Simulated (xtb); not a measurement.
# GFN2-xTB run of OCS (carbonyl sulfide)

Wanted: an optimisation with harmonic vibrations of OCS (carbonyl sulfide). 

The calculation is run with xtb 6.7.1.

10 further runs of the same task are left out: 10 set aside as unsound or not needed.

**Measured values to compare with.**

From NIST CCCBDB, for the gas: dipole moment 0.71 D; mean polarisability 34.35 bohr³.

How close the calculation comes is told below.

### Step 1. The molecule

OCS: 3 atoms, total charge 0, spin state singlet. As SMILES, `O=C=S`. The coordinates come from a PBE0-D4/def2-TZVP relaxation. The run starts from this shape.

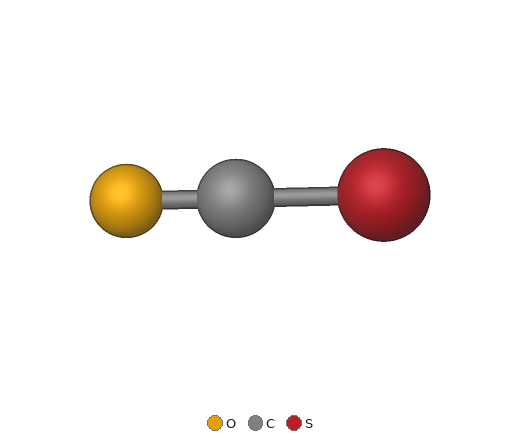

The structure, seen from a chosen angle (oxygen amber, carbon grey, sulfur red).

### Step 2. An optimisation with harmonic vibrations at GFN2-xTB

Contents of mol.xyz:

```xyz
3
COS
O      0.921990     0.684410     0.582150
C      0.096740     0.071800     0.061080
S     -1.018720    -0.756210    -0.643230
```

Launch:

```bash
$ xtb mol.xyz --gfn 2 --chrg 0 --ohess vtight | tee xtb.out
```

The log of the run:

```text
* xtb version 6.7.1
   ID    Z sym.   atoms
    1    8 O      1
    2    6 C      2
    3   16 S      3

           -------------------------------------------------
          |                Calculation Setup                |
           -------------------------------------------------

          program call               : xtb mol.xyz --gfn 2 --chrg 0 --ohess vtight
          coordinate file            : mol.xyz
          omp threads                :                     1

           -------------------------------------------------
          |                 G F N 2 - x T B                 |
           -------------------------------------------------

      * Hamiltonian:
        H0-scaling (s, p, d)           1.850000    2.230000    2.230000
        zeta-weighting                 0.500000
      * Dispersion:
        s8                             2.700000
        a1                             0.520000
        a2                             5.000000
        s9                             5.000000
      * Repulsion:
        kExp                           1.500000    1.000000
        rExp                           1.000000
      * Coulomb:
        alpha                          2.000000
        third order                    shell-resolved
        anisotropic                    true
        a3                             3.000000
        a5                             4.000000
        cn-shift                       1.200000
        cn-exp                         4.000000
        max-rad                        5.000000

          ...................................................
          :                      SETUP                      :
          :.................................................:
          :  # basis functions                  18          :
          :  # atomic orbitals                  17          :
          :  # shells                            7          :
          :  # electrons                        16          :
          :  max. iterations                   250          :
          :  Hamiltonian                  GFN2-xTB          :
          :  restarted?                      false          :
          :  GBSA solvation                  false          :
          :  PC potential                    false          :
          :  electronic temp.          300.0000000     K    :
          :  accuracy                    1.0000000          :
          :  -> integral cutoff          0.2500000E+02      :
          :  -> integral neglect         0.1000000E-07      :
          :  -> SCF convergence          0.1000000E-05 Eh   :
          :  -> wf. convergence          0.1000000E-03 e    :
          :  Broyden damping             0.4000000          :
          :  net charge                          0          :
          :  unpaired electrons                  0          :
          ...................................................

 iter      E             dE          RMSdq      gap      omega  full diag
   1     -9.5187305 -0.951873E+01  0.707E+00    5.25       0.0  T
   2     -9.5394736 -0.207431E-01  0.357E+00    4.27       1.0  T
   3     -9.5492748 -0.980119E-02  0.260E+00    4.74       1.0  T
[... 7 lines of this table left out ...]
  11     -9.5530892 -0.435527E-10  0.165E-05    4.53    3493.0  T

   *** convergence criteria satisfied after 11 iterations ***

         #    Occupation            Energy/Eh            Energy/eV
      -------------------------------------------------------------
         1        2.0000           -0.7912099             -21.5299
         2        2.0000           -0.7602206             -20.6867
         3        2.0000           -0.6481298             -17.6365
[... 9 lines of this table left out ...]
        13                         -0.0337181              -0.9175
       ...                                ...                  ...
        17                          1.1983164              32.6078
      -------------------------------------------------------------
                  HL-Gap            0.1663324 Eh            4.5261 eV
             Fermi-level           -0.3629263 Eh           -9.8757 eV

 SCC (total)                   0 d,  0 h,  0 min,  0.006 sec
 SCC setup                      ...        0 min,  0.000 sec (  2.169%)
 Dispersion                     ...        0 min,  0.000 sec (  0.757%)
 classical contributions        ...        0 min,  0.000 sec (  0.417%)
 integral evaluation            ...        0 min,  0.001 sec ( 15.348%)
 iterations                     ...        0 min,  0.003 sec ( 54.939%)
 molecular gradient             ...        0 min,  0.001 sec ( 22.572%)
 printout                       ...        0 min,  0.000 sec (  3.281%)

[... 3 lines left out ...]
         :: total energy              -9.452920477982 Eh    ::
[... 39 lines left out ...]
          :   energy convergence         0.1000000E-06 Eh   :
          :   grad. convergence          0.2000000E-03 Eh/α :
[... 25 lines left out ...]
 * total energy  :    -9.4529205 Eh     change       -0.5009326E-12 Eh
[... 17 lines left out ...]
 * total energy  :    -9.4532357 Eh     change       -0.3152655E-03 Eh
[... 17 lines left out ...]
 * total energy  :    -9.4532915 Eh     change       -0.5574994E-04 Eh
[... 17 lines left out ...]
 * total energy  :    -9.4532917 Eh     change       -0.1651946E-06 Eh
[... 16 lines left out ...]
 * total energy  :    -9.4532917 Eh     change       -0.6664034E-07 Eh
[... 4 lines left out ...]
   *** GEOMETRY OPTIMIZATION CONVERGED AFTER 5 ITERATIONS ***
[... 2 lines left out ...]
 total energy gain   :        -0.0003712 Eh       -0.2330 kcal/mol
[... 15 lines left out ...]
 final structure:
[... 21 lines left out ...]
          |                Final Singlepoint                |
[... 18 lines left out ...]
          :  -> SCF convergence          0.1000000E-05 Eh   :
          :  -> wf. convergence          0.1000000E-03 e    :
[... 10 lines left out ...]
   *** convergence criteria satisfied after 3 iterations ***
[... 26 lines left out ...]
         :: total energy              -9.453291725243 Eh    ::
[... 45 lines left out ...]
     #   Z          covCN         q      C6AA      α(0)
     1   8 O        0.863    -0.195    17.976     5.685
     2   6 C        1.832     0.289    24.600     8.013
     3  16 S        0.984    -0.094   143.062    20.230

 Mol. C6AA /au·bohr⁶  :        443.846011
 Mol. C8AA /au·bohr⁸  :      16634.845119
 Mol. α(0) /au        :         33.927817

Wiberg/Mayer (AO) data.
largest (>0.10) Wiberg bond orders for each atom

 ---------------------------------------------------------------------------
     #   Z sym  total        # sym  WBO       # sym  WBO       # sym  WBO
 ---------------------------------------------------------------------------
Molecule has the following symmetry elements: (Cinf) (sigma)
It seems to be the Cinfv point group
     1   8 O    2.440 --     2 C    2.018     3 S    0.422
     2   6 C    3.940 --     1 O    2.018     3 S    1.922
     3  16 S    2.344 --     2 C    1.922     1 O    0.422
 ---------------------------------------------------------------------------

Topologies differ in total number of bonds
Writing topology from bond orders to xtbtopo.mol

molecular dipole:
                 x           y           z       tot (Debye)
 q only:       -0.108      -0.080      -0.068
   full:       -0.074      -0.055      -0.047       0.264
molecular quadrupole (traceless):
                xx          xy          yy          xz          yz          zz
 q only:       -0.484      -1.025       0.137      -0.872      -0.647       0.347
  q+dip:       -0.655      -1.388       0.185      -1.181      -0.877       0.470
   full:       -0.908      -1.925       0.256      -1.637      -1.215       0.651

           -------------------------------------------------
          |                Geometry Summary                 |
           -------------------------------------------------

      molecular mass/u    :       60.0749282
   center of mass at/Å    :       -0.2762113      -0.2050351      -0.1744017
  moments of inertia/u·Å² :        0.3047616E-09   0.8134914E+02   0.8134914E+02
rotational constants/cm⁻¹ :        0.5531417E+11   0.2072257E+00   0.2072257E+00

 * 2 selected distances

     #   Z          #   Z                                           value/Å
     1   8 O        2   6 C                                       1.1540433 (min)
     2   6 C        3  16 S                                       1.5385686 (max)

 * 2 distinct bonds (by element types)

   Z      Z             #   av. dist./Å        max./Å        min./Å
   6 C    8 O           1     1.1540433     1.1540433     1.1540433
   6 C   16 S           1     1.5385686     1.5385686     1.5385686

           -------------------------------------------------
          |               Frequency Printout                |
           -------------------------------------------------
 vibrational frequencies (cm⁻¹)
eigval :        0.00     0.00     0.00     0.00     0.00   429.55
eigval :      429.58   951.58  2196.86
 reduced masses (amu)
   1: 28.59   2: 24.94   3: 23.78   4: 16.35   5: 22.67   6: 13.80   7: 13.81   8: 22.79
   9: 13.51
 IR intensities (km·mol⁻¹)
   1:  0.02   2:  0.02   3:  0.00   4:  0.01   5:  0.02   6: 22.76   7: 22.76   8:  1.08
   9:936.82
 Raman intensities (Ä⁴*amu⁻¹)
   1:  0.00   2:  0.00   3:  0.00   4:  0.00   5:  0.00   6:  0.00   7:  0.00   8:  0.00
   9:  0.00
 output can be read by thermo (or use thermo option).
 writing <g98.out> molden fake output.
 recommended (thermochemical) frequency scaling factor: 1.0
           -------------------------------------------------
          |             Thermodynamic Functions             |
           -------------------------------------------------

cin symmetry found (for desy threshold:  0.10E+00) used in thermo

          ...................................................
          :                      SETUP                      :
          :.................................................:
          :  # frequencies                           4      :
          :  # imaginary freq.                       0      :
          :  linear?                              true      :
          :  only rotor calc.                    false      :
          :  symmetry                              cin      :
          :  rotational number                       1      :
          :  scaling factor                  1.0000000      :
          :  rotor cutoff                   50.0000000 cm⁻¹ :
          :  imag. cutoff                  -20.0000000 cm⁻¹ :
          :.................................................:

    mode    ω/cm⁻¹     T·S(HO)/kcal·mol⁻¹    T·S(FR)/kcal·mol⁻¹   T·S(vib)
   ------------------------------------------------------------------------
   ------------------------------------------------------------------------

   temp. (K)  partition function   enthalpy   heat capacity  entropy
                                   cal/mol     cal/K/mol   cal/K/mol   J/K/mol
 298.15  VIB   1.32                  381.544      3.251      1.835
         ROT  0.100E+04              592.502      1.987     15.715
         INT  0.132E+04              974.045      5.238     17.549
         TR   0.451E+27             1481.254      4.968     38.182
         TOT                        2455.2990    10.2059    55.7311   233.1790

       T/K    H(0)-H(T)+PV         H(T)/Eh          T*S/Eh         G(T)/Eh
   ------------------------------------------------------------------------
    298.15    0.391277E-02    0.130427E-01    0.264796E-01   -0.134370E-01
   ------------------------------------------------------------------------

         :::::::::::::::::::::::::::::::::::::::::::::::::::::
         ::                  THERMODYNAMIC                  ::
         :::::::::::::::::::::::::::::::::::::::::::::::::::::
         :: total free energy          -9.466728676039 Eh   ::
         ::.................................................::
         :: total energy               -9.453291725243 Eh   ::
         :: zero point energy           0.009129928511 Eh   ::
         :: G(RRHO) w/o ZPVE           -0.022566879307 Eh   ::
         :: G(RRHO) contrib.           -0.013436950796 Eh   ::
         :::::::::::::::::::::::::::::::::::::::::::::::::::::

optimized geometry written to: xtbopt.xyz

           -------------------------------------------------
          | TOTAL ENERGY               -9.453291725243 Eh   |
          | TOTAL ENTHALPY             -9.440249028677 Eh   |
          | TOTAL FREE ENERGY          -9.466728676039 Eh   |
          | GRADIENT NORM               0.000001103849 Eh/α |
          | HOMO-LUMO GAP               4.633674391939 eV   |
           -------------------------------------------------

------------------------------------------------------------------------
------------------------------------------------------------------------
 total:
 * wall-time:     0 d,  0 h,  0 min,  0.113 sec
 *  cpu-time:     0 d,  0 h,  0 min,  0.113 sec
 * ratio c/w:     1.000 speedup
 SCF:
 * wall-time:     0 d,  0 h,  0 min,  0.006 sec
 *  cpu-time:     0 d,  0 h,  0 min,  0.006 sec
 * ratio c/w:     1.000 speedup
 ANC optimizer:
 * wall-time:     0 d,  0 h,  0 min,  0.022 sec
 *  cpu-time:     0 d,  0 h,  0 min,  0.022 sec
 * ratio c/w:     1.000 speedup
 analytical hessian:
 * wall-time:     0 d,  0 h,  0 min,  0.065 sec
 *  cpu-time:     0 d,  0 h,  0 min,  0.065 sec
 * ratio c/w:     0.999 speedup
```

Standard error:

```text
normal termination of xtb
```

It also wrote vibspectrum:

```text
$vibrational spectrum
#  mode     symmetry     wave number   IR intensity    selection rules
#                         cm**(-1)      (km*mol⁻¹)        IR
     1                       0.00         0.00000          -
     2                       0.00         0.00000          -
     3                       0.00         0.00000          -
     4                       0.00         0.00000          -
     5                       0.00         0.00000          -
     6        a            429.55        22.75911         YES
     7        a            429.58        22.75694         YES
     8        a            951.58         1.07524         YES
     9        a           2196.86       936.81850         YES
$end
```

It also wrote xtbopt.xyz:

```text
3
 energy: -9.453291725243 gnorm: 0.000001093090 xtb: 6.7.1
O            0.91829219071330        0.68165453033867        0.57980715828611
C            0.09180065627240        0.06813719917766        0.05796062181493
S           -1.01008284698570       -0.74979172956869       -0.63776778013595
```

Run time: 0.15 s. Hardware: 1 thread of AMD EPYC 7R43 (Zen 3), shared host.

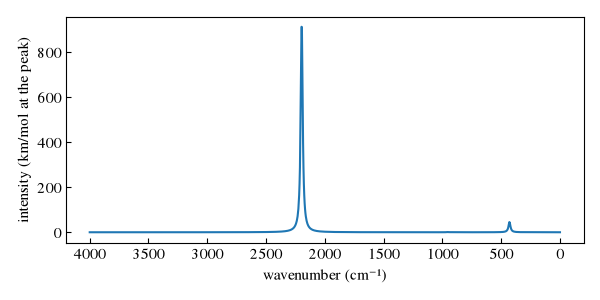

Harmonic infrared spectrum, unscaled, lines broadened by 10 cm⁻¹.

### Step 3. Outcome

At GFN2-xTB:

| quantity | value |
| --- | --- |
| total energy at the end | -9.45329 Eh |
| dipole moment | 0.26 D |
| HOMO energy | -12.19 eV |
| LUMO energy | -7.56 eV |
| HOMO–LUMO gap | 4.63 eV |
| dispersion energy | -3.10 kJ/mol |
| mean polarisability (D4 model) | 33.9 bohr³ |
| lowest harmonic wavenumber | 430 cm⁻¹ |
| highest harmonic wavenumber | 2197 cm⁻¹ |
| zero-point energy | 24.0 kJ/mol |

**Reading.** At the final geometry: Bond lengths: O1–C2 1.154 Å, C2–S3 1.539 Å. Angles: O1–C2–S3 180.0°. All 4 modes are real, so the shape is a minimum at this level. Mulliken charges run from -0.19 on O1 to +0.29 on C2. The measured dipole moment is 0.71 D (NIST CCCBDB); the computed value is 0.45 D (63 %) too low. The measured mean polarisability is 34.4 bohr³ (NIST CCCBDB); the computed value is 0.4 bohr³ (1.2 %) too low.
